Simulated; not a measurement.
# Bilayer SnSe₂: bands and energy distribution curves

Two sheets of SnSe₂, cut from the crystal (space group P3̄m1), with relaxed atoms (a = 3.811 Å in the plane). On the left, the states along lines of the zone; on the right, cuts at fixed wave vector, each scaled to its own maximum. Computed with PBEsol (a plane-wave cutoff of 420 eV and 12 × 12 × 1 k-points). Zero is the highest filled state on the path.

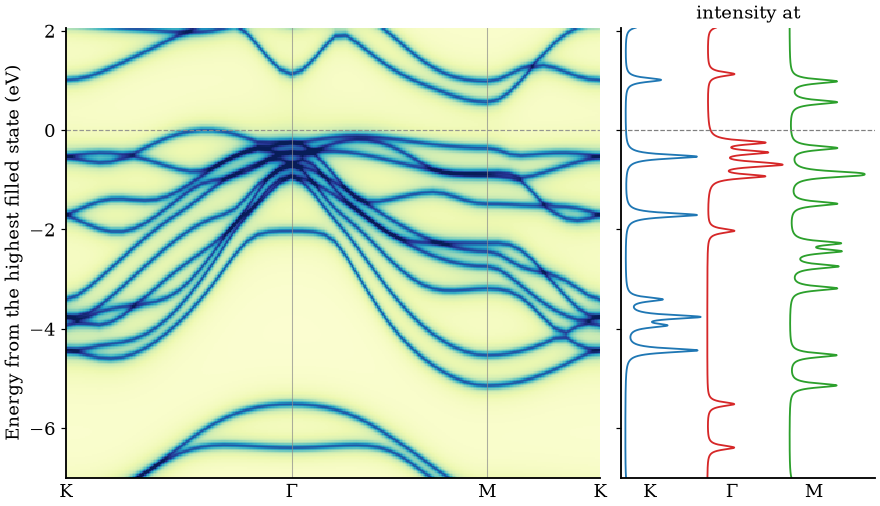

The highest filled state on the path lies between Γ and K, about 40 % of the way from Γ, the lowest empty one at M: an indirect gap of 0.56 eV, with 0.92 eV for the smallest vertical step, at M. Read downwards, the filled peaks at Γ begin at −0.25 and −0.45 eV.

For this picture levels are drawn 100 meV wide (full width at half height), and joined by number between the computed points, so a crossing can look like a narrow gap; dark means much weight. Kohn–Sham levels stand in for the energies that photoemission would measure, and matrix elements, which fade or hide some bands in a real spectrum, are left out. Photoemission itself sees only the part below zero. Gaps from this functional are too small as a rule. Spin–orbit coupling is left out; a second run with it leaves the gap on the mesh as it is.

Measured cost: 16 s on 4 threads of Arm Neoverse V1, shared host (SCF, states at listed k-points, fields at the nuclei and DOS, PBEsol, SnSe2, 6 atoms, k-mesh 12×12×1, cutoff 420 eV).
